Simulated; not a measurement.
**C2H7FSi2: a spread of methods and bases**

How do the results and run time of C2H7FSi2 respond when the settings are drawn wide?

The runs use an electronic-structure code, Gaussian basis; the settings change from run to run.

## 1. The geometry

The structure was relaxed beforehand with PBE0-D4 in a triple-zeta def2 set.

SMILES `F[SiH]1CC[SiH2]1`, 12 atoms, charge 0, spin multiplicity 1.

Atoms are counted from 1 here; the program's logs count them from 0.

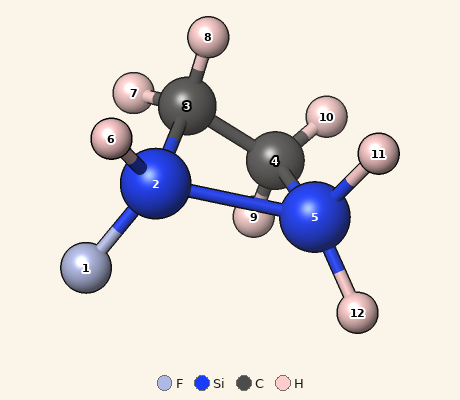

The structure; fluorine light blue, silicon blue, carbon dark grey, hydrogen pink; atoms are numbered from 1 in the order of the file.

## 2. B3LYP5/def2-TZVPD

This run has high accuracy.

The input, in.yaml:

```yaml
crystal:
  periodic: [false, false, false]
  atoms:
    - {symbol: F, position_ang: [-2.377653, 0.470400, 0.846328]}
    - {symbol: Si, position_ang: [-1.392280, 0.188122, -0.393673]}
    - {symbol: C, position_ang: [-0.157436, -1.185954, -0.001247]}
    - {symbol: C, position_ang: [0.972280, -0.322815, 0.629224]}
    - {symbol: Si, position_ang: [0.635909, 1.331500, -0.264856]}
    - {symbol: H, position_ang: [-2.269043, 0.025781, -1.584568]}
    - {symbol: H, position_ang: [-0.490336, -2.021111, 0.619801]}
    - {symbol: H, position_ang: [0.177721, -1.607020, -0.956800]}
    - {symbol: H, position_ang: [0.782691, -0.180857, 1.697459]}
    - {symbol: H, position_ang: [1.971388, -0.751549, 0.528145]}
    - {symbol: H, position_ang: [1.345667, 1.406469, -1.573396]}
    - {symbol: H, position_ang: [0.878090, 2.591934, 0.487585]}
basis:
  gaussian: {orbitals: def2-TZVPD}
hamiltonian: {xc: {name: B3LYP5}}
accuracy: high
```

On the command line:

```bash
$ dft run in.yaml --threads 4 --pin off --events-out ev --progress --plain --max-ram 10444MiB
```

Log:

```text
Functional definition: B3LYP5
  name "B3LYP5"
  cite "Stephens, Devlin, Chabalowski & Frisch, J. Phys. Chem. 98, 11623 (1994) doi:10.1021/j100096a001"
  cite "Becke, Phys. Rev. A 38, 3098 (1988) doi:10.1103/PhysRevA.38.3098"
  cite "Lee, Yang & Parr, Phys. Rev. B 37, 785 (1988) doi:10.1103/PhysRevB.37.785"
  cite "Vosko, Wilk & Nusair, Can. J. Phys. 58, 1200 (1980) doi:10.1139/p80-159"
  parameter a0 = 0.2
  parameter ax = 0.72
  parameter ac = 0.81
  exchange = (1 - a0 - ax)*slater_x + ax*b88_x + a0*exact_x
  correlation = (1 - ac)*vwn5_c + ac*lyp_c
4364 factors; integrals over basis functions are off by at most 3.9e-9 eV
mean field evaluation 1: about -20648.2449 eV, gradient 7.2e1 eV
mean field evaluation 2: about -20628.7839 eV, gradient 1.1e2 eV
mean field evaluation 4: about -20659.4157 eV, gradient 2.8e0 eV
mean field evaluation 8: about -20659.5584 eV, gradient 3.9e-1 eV
mean field evaluation 16: about -20659.5587 eV, gradient 1.2e-4 eV
mean field -20659.55866975 eV, -759.2247775615 hartree, gradient 6.0e-8 eV, S^2 0.000000; 0 other end points of the search recorded, 0 dependent functions left out
reference -20659.55872111 eV, -759.2247794488 hartree; 28, 28 occupied and 235, 235 virtual orbitals, 4364 factors
Total energy: -20659.55872111 eV, -759.2247794488 hartree
```

Run time: 15 s. Hardware: 4 threads of AMD EPYC 7R13, shared host; peak memory 2.1 GiB.

## 3. LC-wPBE/6-31G*

Set apart from the defaults: charge -1, multiplicity 2, density fitting with def2-universal-jkfit, high accuracy.

in.yaml: that of step 2 with these lines changed.

```diff
@@ -16,4 +16,7 @@
 basis:
-  gaussian: {orbitals: def2-TZVPD}
-hamiltonian: {xc: {name: B3LYP5}}
+  gaussian: {orbitals: "6-31G*", fitting: {mean_field: def2-universal-jkfit}}
+total_charge: -1
+magnetization: {spin_polarized: true, initial_magnetization: 1}
+hamiltonian: {xc: {name: LC-wPBE}}
 accuracy: high
+output: {forces: true}
```

Launched as before.

Log (excerpt; [...] marks lines left out):

```text
Functional definition: LC-wPBE
  name "LC-wPBE"
  cite "Vydrov & Scuseria, J. Chem. Phys. 125, 234109 (2006) doi:10.1063/1.2409292"
  cite "Heyd & Scuseria, J. Chem. Phys. 120, 7274 (2004) doi:10.1063/1.1668634"
  cite "Ernzerhof & Perdew, J. Chem. Phys. 109, 3313 (1998) doi:10.1063/1.476928"
  cite "Perdew, Burke & Ernzerhof, Phys. Rev. Lett. 77, 3865 (1996) doi:10.1103/PhysRevLett.77.3865"
  parent pbe
[...]
609 factors; integrals over basis functions are off by at most 7.4e-2 eV
609 factors; integrals over basis functions are off by at most 4.5e-7 eV
[...]
mean field -20650.61333137 eV, -758.8960424395 hartree, gradient 5.2e-8 eV, S^2 0.754419; 4 other end points of the search recorded, 0 dependent functions left out
[...]
reference -20650.61333137 eV, -758.8960424395 hartree; 29, 28 occupied and 68, 69 virtual orbitals, 609 factors
[...]
Atom 2 at    -0.157436    -1.185954    -0.001247 Å, force     0.011917    -0.283428     0.001245 eV/Å
Atom 3 at     0.972280    -0.322815     0.629224 Å, force    -0.001277    -0.076108     0.081173 eV/Å
Atom 4 at     0.635909     1.331500    -0.264856 Å, force    -2.806466    -0.913434    -0.290490 eV/Å
Atom 5 at    -2.269043     0.025781    -1.584568 Å, force    -0.693938    -0.121631     0.078883 eV/Å
Atom 6 at    -0.490336    -2.021111     0.619801 Å, force     0.162527    -0.299334     0.416298 eV/Å
Atom 7 at     0.177721    -1.607020    -0.956800 Å, force     0.085187    -0.142204     0.144455 eV/Å
Atom 8 at     0.782691    -0.180857     1.697459 Å, force     0.055451    -0.079660     0.055543 eV/Å
Atom 9 at     1.971388    -0.751549     0.528145 Å, force     0.221528    -0.214841    -0.070537 eV/Å
Atom 10 at     1.345667     1.406469    -1.573396 Å, force     0.744161     0.574877    -0.151810 eV/Å
Atom 11 at     0.878090     2.591934     0.487585 Å, force     0.915858     0.447461     0.199191 eV/Å
Dipole moment:     0.318002    -0.340804     0.163096 e Å
```

Wall time 7 s (4 threads of AMD EPYC 7R13, shared host).

Largest force 3.509 eV/Å, ⟨S²⟩ 0.754.

## 4. SVWN5/6-31G*

Options: unrestricted orbitals, atoms shaken by 0.03 Å, a point charge of 1.00 e beside it.

The input, in.yaml:

```yaml
crystal:
  periodic: [false, false, false]
  atoms:
    - {symbol: F, position_ang: [-2.348931, 0.501048, 0.895073]}
    - {symbol: Si, position_ang: [-1.398876, 0.181513, -0.402911]}
    - {symbol: C, position_ang: [-0.196124, -1.160944, -0.001270]}
    - {symbol: C, position_ang: [0.971607, -0.320312, 0.598535]}
    - {symbol: Si, position_ang: [0.632777, 1.264351, -0.302568]}
    - {symbol: H, position_ang: [-2.278994, 0.024151, -1.574356]}
    - {symbol: H, position_ang: [-0.525848, -2.044064, 0.611452]}
    - {symbol: H, position_ang: [0.148296, -1.664943, -0.958501]}
    - {symbol: H, position_ang: [0.770181, -0.166233, 1.753542]}
    - {symbol: H, position_ang: [1.945156, -0.775167, 0.548397]}
    - {symbol: H, position_ang: [1.343510, 1.402253, -1.641475]}
    - {symbol: H, position_ang: [0.806416, 2.619458, 0.432140]}
basis:
  gaussian: {orbitals: "6-31G*", point_charges: [{charge: 1.00, position_ang: [5.530, -0.758, 0.308]}]}
magnetization: {spin_polarized: true, initial_magnetization: 0}
hamiltonian: {xc: {name: SVWN5}}
output: {forces: true}
```

The command is unchanged.

Log (excerpt; [...] marks lines left out):

```text
Functional definition: SVWN5
  name "SVWN5"
  cite "Dirac, Proc. Camb. Phil. Soc. 26, 376 (1930) doi:10.1017/S0305004100016108"
  cite "Slater, Phys. Rev. 81, 385 (1951) doi:10.1103/PhysRev.81.385"
  cite "Vosko, Wilk & Nusair, Can. J. Phys. 58, 1200 (1980) doi:10.1139/p80-159"
[...]
1178 factors; their error is unknown
[...]
mean field -20559.10695856 eV, -755.5332452639 hartree, gradient 2.9e-5 eV, S^2 0.000000; 0 other end points of the search recorded, 0 dependent functions left out
[...]
reference -20559.10699367 eV, -755.5332465542 hartree; 28, 28 occupied and 69, 69 virtual orbitals, 1178 factors
Total energy: -20559.10699367 eV, -755.5332465542 hartree
Atom 0 at    -2.348931     0.501048     0.895073 Å, force     0.428142    -0.130919    -0.685278 eV/Å
Atom 1 at    -1.398876     0.181513    -0.402911 Å, force    -0.730156     0.649222     0.896660 eV/Å
Atom 2 at    -0.196124    -1.160944    -0.001270 Å, force     0.980423    -1.767951    -0.131638 eV/Å
Atom 3 at     0.971607    -0.320312     0.598535 Å, force    -1.311738    -0.323389     2.351830 eV/Å
Atom 4 at     0.632777     1.264351    -0.302568 Å, force    -0.171881     2.034746    -0.364393 eV/Å
Atom 5 at    -2.278994     0.024151    -1.574356 Å, force    -0.307009    -0.070431    -0.378924 eV/Å
Atom 6 at    -0.525848    -2.044064     0.611452 Å, force     0.091436     0.549952    -0.029787 eV/Å
Atom 7 at     0.148296    -1.664943    -0.958501 Å, force    -0.255020     0.564989     0.374566 eV/Å
Atom 8 at     0.770181    -0.166233     1.753542 Å, force     0.253819    -0.096496    -1.841234 eV/Å
Atom 9 at     1.945156    -0.775167     0.548397 Å, force     0.959655    -0.573770    -0.147196 eV/Å
Atom 10 at     1.343510     1.402253    -1.641475 Å, force    -0.003604    -0.174507     0.217052 eV/Å
Atom 11 at     0.806416     2.619458     0.432140 Å, force     0.088552    -0.686553    -0.259261 eV/Å
Dipole moment:    -0.080009    -0.235637    -0.156359 e Å
```

It took 0.9 s on 4 threads of AMD EPYC 7R13, shared host.

Largest force 2.712 eV/Å, dipole 1.41 D, ⟨S²⟩ 0.000.

## 5. B2PLYP/6-31++G**

This run has charge +1, multiplicity 2, density fitting with cc-pVTZ-jkfit.

The input, in.yaml:

```yaml
crystal:
  periodic: [false, false, false]
  atoms:
    - {symbol: F, position_ang: [-2.377653, 0.470400, 0.846328]}
    - {symbol: Si, position_ang: [-1.392280, 0.188122, -0.393673]}
    - {symbol: C, position_ang: [-0.157436, -1.185954, -0.001247]}
    - {symbol: C, position_ang: [0.972280, -0.322815, 0.629224]}
    - {symbol: Si, position_ang: [0.635909, 1.331500, -0.264856]}
    - {symbol: H, position_ang: [-2.269043, 0.025781, -1.584568]}
    - {symbol: H, position_ang: [-0.490336, -2.021111, 0.619801]}
    - {symbol: H, position_ang: [0.177721, -1.607020, -0.956800]}
    - {symbol: H, position_ang: [0.782691, -0.180857, 1.697459]}
    - {symbol: H, position_ang: [1.971388, -0.751549, 0.528145]}
    - {symbol: H, position_ang: [1.345667, 1.406469, -1.573396]}
    - {symbol: H, position_ang: [0.878090, 2.591934, 0.487585]}
basis:
  gaussian: {orbitals: "6-31++G**", fitting: {mean_field: cc-pVTZ-jkfit}}
total_charge: 1
magnetization: {spin_polarized: true, initial_magnetization: 1}
hamiltonian: {xc: {name: B2PLYP}}
```

The command is unchanged.

Log (excerpt; [...] marks lines left out):

```text
Functional definition: B2PLYP
  name "B2PLYP"
  cite "Grimme, J. Chem. Phys. 124, 034108 (2006) doi:10.1063/1.2148954"
  cite "Becke, Phys. Rev. A 38, 3098 (1988) doi:10.1103/PhysRevA.38.3098"
  cite "Lee, Yang & Parr, Phys. Rev. B 37, 785 (1988) doi:10.1103/PhysRevB.37.785"
[...]
689 factors; integrals over basis functions are off by at most 1.3e-1 eV
[...]
mean field -20633.91727364 eV, -758.2824736348 hartree, gradient 4.7e-6 eV, S^2 0.753665; 4 other end points of the search recorded, 0 dependent functions left out
13 core orbitals not correlated: weight in the atoms' cores, before any rotation towards them, 1.000 or more for the frozen orbitals, at most 0.000 for the correlated occupied ones
reference -20633.91750144 eV, -758.2824820062 hartree; 15, 14 occupied and 117, 118 virtual orbitals, 689 factors
second order -21.21063083 eV of doubles, -0.00000000 eV of singles
Total energy: -20639.64437176 eV, -758.4929406088 hartree
```

It took 8.5 s on 4 threads of AMD EPYC 7R13, shared host.

⟨S²⟩ 0.754.

[end of part 1 of 2]
